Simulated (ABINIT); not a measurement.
# Run report: Ru, phonon calculation (part 1 of 2)

The run: phonon calculation of Ru (P6₃/mmc, 2 atoms in the cell). Method and program: Kohn-Sham DFT of a periodic cell, PBE, PseudoDojo NC SR PBE v0.4.1 standard, no spin polarisation (ABINIT 10.8.3).

The structure derives from an entry of the Crystallography Open Database.

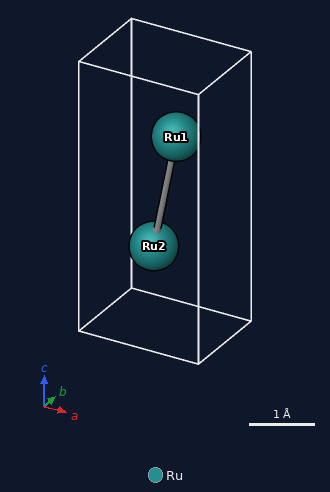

*The input geometry (ball-and-stick view of the cell of the calculation, seen slightly off an axis; atoms are numbered from 1 in the order of the input). An atom can appear more than once, as a periodic image.*

Near neighbours in the periodic cell (some may lie outside the picture): Ru has 12 Ru at 2.66 to 2.72 Å.

Input file
```
ndtset 2

pp_dirpath "./"
pseudos "Ru.upf"

acell 5.1421125739 5.1421125817 8.1224293137
rprim
     1.0000000000     0.0000000000     0.0000000000
    -0.5000000011     0.8660254032     0.0000000000
     0.0000000000     0.0000000000     1.0000000000
ntypat 1
znucl 44
natom 2
typat 1 1
chkprim 0
chksymtnons 0
tolsym 1.0e-6
xred
            2/3            1/3            3/4
            1/3            2/3            1/4

ecut 42.0
ecutsm 0.5

ngkpt 12 12 8
nshiftk 1
shiftk 0.0 0.0 0.0

ixc 11

nband 24
occopt 6
tsmear 0.00367493

nstep 80

prteig 0
prtebands 0
prtwf 0
prtden 0
prtpot 0

kptopt1 1
tolvrs1 1.0e-15
prtwf1 1
tolwfr1 1.0e-14
nbdbuf1 4
nline1 6

rfphon2 1
rfatpol2 1 2
rfdir2 1 1 1
getwfk2 1
kptopt2 2
nqpt2 1
qpt2 0.0 0.0 0.0
tolvrs2 1.0e-9
```

File mrgddb.in
```
merged_DDB
Ru
2
runo_DS1_DDB
runo_DS2_DDB
```

File anaddb.abi
```
ddb_filepath "merged_DDB"
output_file "anaddb.abo"
outdata_prefix "ana"
asr 1
chneut 0
dipdip 0
dieflag 0
enunit 0
eivec 1
nph1l 1
qph1l 0.0 0.0 0.0 1.0
```

Run as:
```bash
mpirun --bind-to none -np 4 abinit run.abi > log 2>&1
mrgddb < mrgddb.in > mrgddb.log 2>&1
anaddb anaddb.abi > anaddb.log 2>&1
```

Log
```
.Version 10.8.3 of ABINIT
 DATASET    1 : space group P6_3/m m c (#194); Bravais hP (primitive hexag.)
================================================================================
 Values of the parameters that define the memory need for DATASET  1.
     intxc =       0    ionmov =       0      iscf =       7    lmnmax =       6
     lnmax =       6     mgfft =      48  mpssoang =       3    mqgrid =    3001
     natom =       2  nloc_mem =       1    nspden =       1   nspinor =       1
    nsppol =       1      nsym =      24    n1xccc =    2501    ntypat =       1
    occopt =       6   xclevel =       2
       mpw =        2448          nfft =       43200          nkpt =          95
================================================================================
================================================================================

 DATASET    2 : space group P6_3/m m c (#194); Bravais hP (primitive hexag.)
================================================================================
 Values of the parameters that define the memory need for DATASET  2 (RF).
     intxc =       0      iscf =       7    lmnmax =       6     lnmax =       6
     mgfft =      48  mpssoang =       3    mqgrid =    3001     natom =       2
  nloc_mem =       1    nspden =       1   nspinor =       1    nsppol =       1
      nsym =      24    n1xccc =    2501    ntypat =       1    occopt =       6
   xclevel =       2
      nfft =       43200          nkpt =         580
================================================================================
================================================================================

--------------------------------------------------------------------------------
------------- Echo of variables that govern the present computation ------------
--------------------------------------------------------------------------------
 -outvars: echo values of preprocessed input variables --------
            acell      5.1421125739E+00  5.1421125817E+00  8.1224293137E+00 Bohr
              amu      1.01070000E+02
          chkprim           0
      chksymtnons           0
             ecut      4.20000000E+01 Hartree
           ecutsm      5.00000000E-01 Hartree
           getwfk1          0
           getwfk2          1
                       outvar_i_n : Printing only first  50 k-points.
              ixc          11
           jdtset        1    2
                       outvar_i_n : Printing only first  50 k-points.
           kptopt1          1
           kptopt2          2
         kptrlatt       12    0    0      0   12    0      0    0    8
          kptrlen      6.17053509E+01
            natom           2
            nband1         24
            nband2         24
           nbdbuf1          4
           nbdbuf2          2
           ndtset           2
            ngfft          30      30      48
             nkpt1         95
             nkpt2        580
            nline1          6
            nline2          4
             nqpt1          0
             nqpt2          1
            nstep          80
             nsym          24
           ntypat           1
                       prtocc : prtvol=0, do not print more k-points.
                       prtocc : prtvol=0, do not print more k-points.
           occopt           6
        optdriver1          0
        optdriver2          1
           prtden           0
        prtebands           0
           prteig           0
            prtwf1          1
            prtwf2          0
           rfphon1          0
           rfphon2          1
            rprim      1.0000000000E+00  0.0000000000E+00  0.0000000000E+00
                      -5.0000000110E-01  8.6602540320E-01  0.0000000000E+00
                       0.0000000000E+00  0.0000000000E+00  1.0000000000E+00
          spgroup         194
           tolsym      1.00000000E-06
           tolvrs1     1.00000000E-15
           tolvrs2     1.00000000E-09
           tolwfr1     1.00000000E-14
           tolwfr2     0.00000000E+00
           tsmear      3.67493000E-03 Hartree
            typat      1  1
                       outvars : Printing only first  50 k-points.
           xangst      1.3605443924E+00  7.8551067283E-01  3.2236533653E+00
                      -3.3713258406E-09  1.5710213457E+00  1.0745511218E+00
            xcart      2.5710562838E+00  1.4844000406E+00  6.0918219853E+00
                      -6.3708825200E-09  2.9688000812E+00  2.0306073284E+00
             xred      6.6666666667E-01  3.3333333333E-01  7.5000000000E-01
                       3.3333333333E-01  6.6666666667E-01  2.5000000000E-01
            znucl       44.00000

================================================================================

 chkinp: Checking input parameters for consistency, jdtset=   1.

 chkinp: Checking input parameters for consistency, jdtset=   2.

================================================================================
== DATASET  1 ==================================================================

--- !DatasetInfo
iteration_state: {dtset: 1, }
dimensions: {natom: 2, nkpt: 95, mband: 24, nsppol: 1, nspinor: 1, nspden: 1, mpw: 2448, }
cutoff_energies: {ecut:  42.0, pawecutdg:  -1.0, }
electrons: {nelect:   3.20000000E+01, charge:   0.00000000E+00, occopt:   6.00000000E+00, tsmear:   3.67493000E-03, }
meta: {optdriver: 0, ionmov: 0, optcell: 0, iscf: 7, paral_kgb: 0, }
...

 Exchange-correlation functional for the present dataset will be:
  GGA: Perdew-Burke-Ernzerhof functional - ixc=11
  J.P.Perdew, K.Burke, M.Ernzerhof, PRL 77, 3865 (1996)

 Real(R)+Recip(G) space primitive vectors, cartesian coordinates (Bohr,Bohr^-1):
 R(1)=  5.1421126  0.0000000  0.0000000  G(1)=  0.1944726  0.1122788  0.0000000
 R(2)= -2.5710563  4.4532001  0.0000000  G(2)=  0.0000000  0.2245576  0.0000000
 R(3)=  0.0000000  0.0000000  8.1224293  G(3)=  0.0000000  0.0000000  0.1231159
 Unit cell volume ucvol=  1.8599434E+02 bohr^3
 Angles (23,13,12)=  9.00000000E+01  9.00000000E+01  1.20000000E+02 degrees

 getcut: wavevector=  0.0000  0.0000  0.0000  ngfft=  30  30  48
         ecut(hartree)=     42.000   => boxcut(ratio)=   2.00130

--- Pseudopotential description ------------------------------------------------
- pspini: atom type   1  psp file is ./Ru.upf
  44.00000  16.00000  171031                  znucl, zion, pspdat
12 -101130 2 -1 1584                          pspcod,pspxc,lmax,lloc,mmax
     nproj     2     2     2

   1.28764132E+03                                ecore*ucvol(ha*bohr**3)
--------------------------------------------------------------------------------

================================================================================

--- !BeginCycle
iteration_state: {dtset: 1, }
solver: {iscf: 7, nstep: 80, nline: 6, wfoptalg: 0, }
tolerances: {tolwfr: 1.00E-14, tolvrs: 1.00E-15, }
...

     iter   Etot(hartree)      deltaE(h)  residm     vres2
 ETOT  1  -202.02667204508    -2.020E+02 1.106E-01 2.062E+02
 ETOT  2  -202.12004105137    -9.337E-02 1.426E-05 1.362E+02
 ETOT  3  -202.16343768800    -4.340E-02 6.474E-04 1.563E-02
 ETOT  4  -202.16345470017    -1.701E-05 1.251E-06 9.686E-04
 ETOT  5  -202.16345497730    -2.771E-07 7.407E-09 1.143E-05
 ETOT  6  -202.16345498167    -4.373E-09 3.029E-10 4.754E-07
 ETOT  7  -202.16345498184    -1.721E-10 8.315E-12 4.072E-09
 ETOT  8  -202.16345498185    -1.478E-12 2.590E-14 3.215E-11
 ETOT  9  -202.16345498185     0.000E+00 9.813E-15 2.049E-12
 ETOT 10  -202.16345498185    -1.080E-12 9.902E-15 1.506E-13
 ETOT 11  -202.16345498185     1.677E-12 9.723E-15 3.972E-17

 At SCF step   11  max residual=  9.72E-15 < tolwfr=  1.00E-14 AND vres2   =  3.97E-17 < tolvrs=  1.00E-15 =>converged.

 Cartesian components of stress tensor (hartree/bohr^3)
  sigma(1 1)= -2.11292044E-06  sigma(3 2)=  0.00000000E+00
  sigma(2 2)= -2.11298312E-06  sigma(3 1)=  0.00000000E+00
  sigma(3 3)=  3.06476061E-06  sigma(2 1)=  7.98710647E-11

--- !ResultsGS
iteration_state: {dtset: 1, }
comment   : Summary of ground state results
lattice_vectors:
- [  5.1421126,   0.0000000,   0.0000000, ]
- [ -2.5710563,   4.4532001,   0.0000000, ]
- [  0.0000000,   0.0000000,   8.1224293, ]
lattice_lengths: [   5.14211,    5.14211,    8.12243, ]
lattice_angles: [ 90.000,  90.000, 120.000, ] # degrees, (23, 13, 12)
lattice_volume:   1.8599434E+02
convergence: {deltae:  1.677E-12, res2:  3.972E-17, residm:  9.723E-15, diffor: null, }
etotal    :  -2.02163455E+02
entropy   :   0.00000000E+00
fermie    :   6.39989392E-01
cartesian_stress_tensor: # hartree/bohr^3
- [ -2.11292044E-06,   7.98710647E-11,   0.00000000E+00, ]
- [  7.98710647E-11,  -2.11298312E-06,   0.00000000E+00, ]
- [  0.00000000E+00,   0.00000000E+00,   3.06476061E-06, ]
pressure_GPa:   1.1387E-02
xred      :
- [  6.6667E-01,   3.3333E-01,   7.5000E-01, Ru]
- [  3.3333E-01,   6.6667E-01,   2.5000E-01, Ru]
cartesian_forces: # hartree/bohr
- [  2.34593281E-26,  -8.70701745E-26,  -0.00000000E+00, ]
- [ -2.34593281E-26,   8.70701745E-26,  -0.00000000E+00, ]
force_length_stats: {min:   9.01751372E-26, max:   9.01751372E-26, mean:   9.01751372E-26, }
...

 Integrated electronic density in atomic spheres:
 ------------------------------------------------
 Atom  Sphere_radius  Integrated_density
    1        2.00000         12.85848466
    2        2.00000         12.85848466
================================================================================

 ----iterations are completed or convergence reached----

 Mean square residual over all n,k,spin=   25.856E-16; max=  97.225E-16
 reduced coordinates (array xred) for    2 atoms
       0.666666666667      0.333333333333      0.750000000000
       0.333333333333      0.666666666667      0.250000000000
 rms dE/dt=  2.6790E-25; max dE/dt=  4.4806E-25; dE/dt below (all hartree)
    1      -0.000000000000      0.000000000000      0.000000000000
    2       0.000000000000     -0.000000000000      0.000000000000
```
